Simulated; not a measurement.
# Si3N4: relaxing the atoms, part 2 of 2

Aim: for Si3N4, 6 runs in a chain (relaxing the atoms).

DFT r2SCAN, scalar-relativistic, plane waves, PAW. The steps go on from the part before.

## Step 5: Relaxing the atoms

A COD entry behind a cell of this session may itself be a prediction, so a difference from it is no test against experiment.

File input.yaml:

```yaml
crystal:
  lattice:
    - [0.0, 3.83825, 3.83825]
    - [3.83825, 0.0, 3.83825]
    - [3.83825, 3.83825, 0.0]
  atoms:
    - { symbol: Si, position: [0.125, 0.125, 0.125] }
    - { symbol: Si, position: [0.625, 0.125, 0.125] }
    - { symbol: Si, position: [0.125, 0.125, 0.625] }
    - { symbol: Si, position: [0.125, 0.625, 0.125] }
    - { symbol: Si, position: [0.5, 0.5, 0.5] }
    - { symbol: Si, position: [0.75, 0.75, 0.75] }
    - { symbol: "N", position: [0.8824, 0.8824, 0.8824] }
    - { symbol: "N", position: [0.8972, 0.3676, 0.3676] }
    - { symbol: "N", position: [0.8824, 0.8824, 0.3528] }
    - { symbol: "N", position: [0.3676, 0.8972, 0.3676] }
    - { symbol: "N", position: [0.3528, 0.8824, 0.8824] }
    - { symbol: "N", position: [0.3676, 0.3676, 0.3676] }
    - { symbol: "N", position: [0.8824, 0.3528, 0.8824] }
    - { symbol: "N", position: [0.3676, 0.3676, 0.8972] }
scf:
  occupations: { method: fixed }
output:
  forces: true
  stress: true
  eigenvalues: true
  write_density: true
  write_potential: true
  elf: true
  volumetric_format: npy
kpoints:
  mp_grid: { grid: [5, 5, 5] }
hamiltonian:
  xc: r2scan
relax:
  f_tol: 0.003
  max_steps: 60
```

Launch:

```bash
$ dft run input.yaml --threads 8 --pin off --max-ram 32768MiB --backend cpu --events-out ev --progress --plain --runs-dir out
```

The program printed (excerpt; [...] marks lines left out):

```text
Warning: output.stress: scf.convergence.dr2_threshold = 9e-9 eV (the default of a walk held to its f_tol) is looser than the 1.4e-9 eV advised for a printed stress (1e-10 eV for each atom of the cell: 14). What an SCF threshold leaves in a stress goes as its square root, and in the free [...]
Warning: RAYON_NUM_THREADS=8 ignored (pool sized by the plan → 8); use --threads N
[...]
Pseudopotentials: kind: paw
Pseudopotential: Si, paw, valence charge 4, recommended cutoff 500 eV (meta_gga), Si.paw
Pseudopotential: N, paw, valence charge 5, recommended cutoff 500 eV (meta_gga), N.paw
Functional definition: r2SCAN
[...]
Crystal: 14 atoms, lattice volume = 113.091 Å³
Basis set: ecut = 500 eV, 2837 PW (Γ), exchange–correlation on 160×160×160 points (64 copies of the dense FFT grid, shifted against one another)
Bands: 46, of which v1, the nominal top of the filled ones, is band 32 counted from 1 (31 counted from 0)
Symmetry: 48 space group operations
Space group: Fd-3m (ITA 227), of the structure as read, at distance tolerance 4.8e-5 Å
[...]
  atoms:
    - { symbol: Si, position: [0.12499999999999999, 0.12499999999999999, 0.12499999999999999] }
    - { symbol: Si, position: [0.6249999999999999, 0.125, 0.125] }
    - { symbol: Si, position: [0.12499999999999999, 0.12499999999999999, 0.6249999999999999] }
    - { symbol: Si, position: [0.125, 0.6249999999999999, 0.125] }
    - { symbol: Si, position: [0.49999999999999994, 0.49999999999999994, 0.49999999999999994] }
    - { symbol: Si, position: [0.7499999999999999, 0.7499999999999999, 0.7499999999999999] }
    - { symbol: N, position: [0.8823140048282802, 0.8823140048282802, 0.8823140048282802] }
    - { symbol: N, position: [0.8969420144848412, 0.36768599517171957, 0.3676859951717196] }
    - { symbol: N, position: [0.8823140048282802, 0.8823140048282802, 0.3530579855151589] }
    - { symbol: N, position: [0.36768599517171957, 0.8969420144848412, 0.3676859951717196] }
    - { symbol: N, position: [0.3530579855151589, 0.8823140048282802, 0.88231400482828] }
    - { symbol: N, position: [0.36768599517171957, 0.36768599517171957, 0.36768599517171957] }
    - { symbol: N, position: [0.8823140048282802, 0.3530579855151589, 0.88231400482828] }
    - { symbol: N, position: [0.36768599517171957, 0.36768599517171957, 0.8969420144848412] }
```

Run time: 2.7 s. Hardware: 8 threads of Intel Xeon 6975P-C (Granite Rapids), shared host; peak memory 0.95 GiB.

The steps of the relaxation:

| step | E - E(step 1) (eV/cell) | largest force component (eV/Å) |
| --- | --- | --- |
| 1 | 0.0000 | 0.0347 |
| 2 | -0.0002 | 0.0160 |
| 3 | -0.0003 | 0.0001 |

Step 1 is the start.

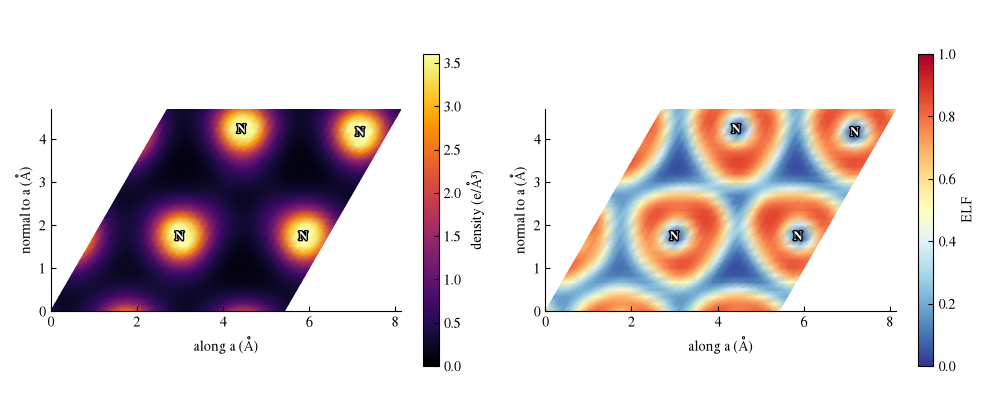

Density (left) and ELF (right) in a lattice plane of the grid's cell (edges 5.43 and 5.43 Å, at 0.353 of the third edge), which holds N. Only atoms in the plane are labelled. Both are smooth fields of the valence electrons: close to the nuclei they are not physical.

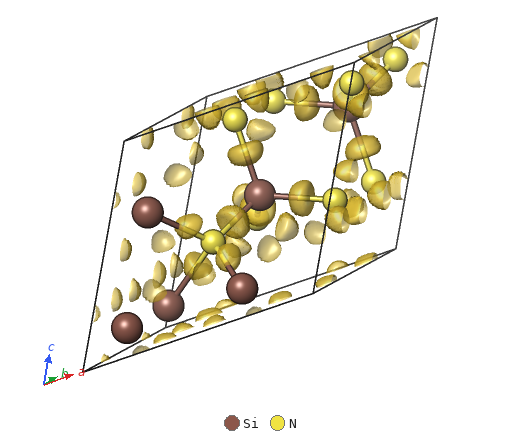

Surface of ELF = 0.85, drawn in one cell.

Outside the cores ELF peaks at 0.91 on the N–Si line, 0.8 Å from N.

## Step 6: Relaxing the atoms

Edit input.yaml of step 5 so:

```diff
@@ -2,5 +2,5 @@
   lattice:
-    - [0.0, 3.83825, 3.83825]
-    - [3.83825, 0.0, 3.83825]
-    - [3.83825, 3.83825, 0.0]
+    - [0.0, 3.8766325, 3.8766325]
+    - [3.8766325, 0.0, 3.8766325]
+    - [3.8766325, 3.8766325, 0.0]
   atoms:
@@ -26,6 +26,2 @@
   eigenvalues: true
-  write_density: true
-  write_potential: true
-  elf: true
-  volumetric_format: npy
 kpoints:
```

Launch:

```bash
$ dft run input.yaml --threads 8 --pin off --max-ram 32768MiB --backend cpu --events-out ev --progress --plain --runs-dir out
```

The program printed (excerpt; [...] marks lines left out):

```text
Warning: output.stress: scf.convergence.dr2_threshold = 9e-9 eV (the default of a walk held to its f_tol) is looser than the 1.4e-9 eV advised for a printed stress (1e-10 eV for each atom of the cell: 14). What an SCF threshold leaves in a stress goes as its square root, and in the free [...]
Warning: RAYON_NUM_THREADS=8 ignored (pool sized by the plan → 8); use --threads N
[...]
[... 4 set-up lines as earlier in the session ...]
[...]
Crystal: 14 atoms, lattice volume = 116.518 Å³
Basis set: ecut = 500 eV, 2891 PW (Γ), exchange–correlation on 160×160×160 points (64 copies of the dense FFT grid, shifted against one another)
Bands: 46, of which v1, the nominal top of the filled ones, is band 32 counted from 1 (31 counted from 0)
[... 1 set-up line as earlier in the session ...]
Space group: Fd-3m (ITA 227), of the structure as read, at distance tolerance 4.9e-5 Å
[...]
  atoms:
    - { symbol: Si, position: [0.12499999999999999, 0.12499999999999999, 0.12499999999999999] }
    - { symbol: Si, position: [0.6249999999999999, 0.125, 0.125] }
    - { symbol: Si, position: [0.12499999999999999, 0.12499999999999999, 0.6249999999999999] }
    - { symbol: Si, position: [0.125, 0.6249999999999999, 0.125] }
    - { symbol: Si, position: [0.49999999999999994, 0.49999999999999994, 0.49999999999999994] }
    - { symbol: Si, position: [0.7499999999999999, 0.7499999999999999, 0.7499999999999999] }
    - { symbol: N, position: [0.8824794201007001, 0.8824794201007001, 0.8824794201007001] }
    - { symbol: N, position: [0.8974382603021009, 0.3675205798992996, 0.36752057989929954] }
    - { symbol: N, position: [0.8824794201007001, 0.8824794201007001, 0.35256173969789895] }
    - { symbol: N, position: [0.3675205798992996, 0.8974382603021009, 0.36752057989929954] }
    - { symbol: N, position: [0.35256173969789895, 0.8824794201007001, 0.8824794201007] }
    - { symbol: N, position: [0.3675205798992996, 0.3675205798992996, 0.3675205798992996] }
    - { symbol: N, position: [0.8824794201007001, 0.35256173969789895, 0.8824794201007] }
    - { symbol: N, position: [0.3675205798992996, 0.3675205798992996, 0.8974382603021009] }
```

It took 2.5 s on 8 threads of Intel Xeon 6975P-C (Granite Rapids), shared host; peak memory 0.94 GiB.

Relaxation path:

```
step  E - E(step 1) (eV/cell)  largest force component (eV/Å)
   1                   0.0000                          0.0299
   2                  -0.0002                          0.0139
   3                  -0.0002                          0.0001
```

Step 1 is the start.

## Step 7: Relaxing the atoms

Edit input.yaml of step 6 so:

```diff
@@ -2,5 +2,5 @@
   lattice:
-    - [0.0, 3.8766325, 3.8766325]
-    - [3.8766325, 0.0, 3.8766325]
-    - [3.8766325, 3.8766325, 0.0]
+    - [0.0, 3.915015, 3.915015]
+    - [3.915015, 0.0, 3.915015]
+    - [3.915015, 3.915015, 0.0]
   atoms:
```

Launch:

```bash
$ dft run input.yaml --threads 8 --pin off --max-ram 32768MiB --backend cpu --events-out ev --progress --plain --runs-dir out
```

The program printed (excerpt; [...] marks lines left out):

```text
Warning: output.stress: scf.convergence.dr2_threshold = 9e-9 eV (the default of a walk held to its f_tol) is looser than the 1.4e-9 eV advised for a printed stress (1e-10 eV for each atom of the cell: 14). What an SCF threshold leaves in a stress goes as its square root, and in the free [...]
Warning: RAYON_NUM_THREADS=8 ignored (pool sized by the plan → 8); use --threads N
[...]
[... 4 set-up lines as earlier in the session ...]
[...]
Crystal: 14 atoms, lattice volume = 120.014 Å³
Basis set: ecut = 500 eV, 3071 PW (Γ), exchange–correlation on 180×180×180 points (64 copies of the dense FFT grid, shifted against one another)
Bands: 46, of which v1, the nominal top of the filled ones, is band 32 counted from 1 (31 counted from 0)
[... 2 set-up lines as earlier in the session ...]
[...]
--- Band table (eV; the first three rows and the last of 10) ---
[...]
--- Relaxed structure (4 steps of the walk, 4 accepted, 0 SCFs on fresh bases) ---
  F+E_penalty+E_count = -6928.43099352 eV   max|allowed force component| = 3.622e-4 eV/Å
  atoms:
    - { symbol: Si, position: [0.125, 0.125, 0.125] }
    - { symbol: Si, position: [0.625, 0.125, 0.125] }
    - { symbol: Si, position: [0.125, 0.125, 0.625] }
    - { symbol: Si, position: [0.125, 0.625, 0.125] }
    - { symbol: Si, position: [0.5, 0.5, 0.5] }
    - { symbol: Si, position: [0.75, 0.75, 0.75] }
    - { symbol: N, position: [0.882658190219276, 0.882658190219276, 0.882658190219276] }
    - { symbol: N, position: [0.8979745706578284, 0.367341809780724, 0.36734180978072406] }
    - { symbol: N, position: [0.882658190219276, 0.882658190219276, 0.3520254293421716] }
    - { symbol: N, position: [0.367341809780724, 0.8979745706578284, 0.36734180978072406] }
    - { symbol: N, position: [0.3520254293421716, 0.882658190219276, 0.8826581902192762] }
    - { symbol: N, position: [0.367341809780724, 0.367341809780724, 0.367341809780724] }
    - { symbol: N, position: [0.882658190219276, 0.3520254293421716, 0.8826581902192762] }
    - { symbol: N, position: [0.367341809780724, 0.367341809780724, 0.8979745706578284] }
```

It took 3.2 s on 8 threads of Intel Xeon 6975P-C (Granite Rapids), shared host; peak memory 1 GiB.

The steps of the relaxation:

```csv
step,energy from step 1 (eV/cell),largest force component (eV/Å)
1,0.0000,0.0906
2,-0.0017,0.0423
3,-0.0022,0.0003
4,-0.0022,0.0004
```

Step 1 is the start.

## Step 8: Summary of results

This closing draws on all 2 parts.

| step | volume (Å³/atom) | pressure (GPa) | energy above the lowest (meV/atom) | gap on the mesh (eV) | time |
| --- | --- | --- | --- | --- | --- |
| 2 | 7.37 | 45.3 | 112.2 | 4.52 | 3.6 s |
| 3 | 7.60 | 31.0 | 57.6 | 4.39 | 2.6 s |
| 4 | 7.84 | 18.2 | 21.8 | 4.26 | 3.3 s |
| 5 | 8.08 | 7.0 | 3.0 | 4.13 | 2.7 s |
| 6 | 8.32 | -2.8 | 0.0 | 4.00 | 2.5 s |
| 7 | 8.57 | -11.4 | 11.3 | 3.87 | 3.2 s |

In words: The values hold for the settings typed; their convergence was not tested in this session.

These are semilocal Kohn-Sham gaps, which aren't the measured quantity. Such gaps usually fall short of the measured ones.
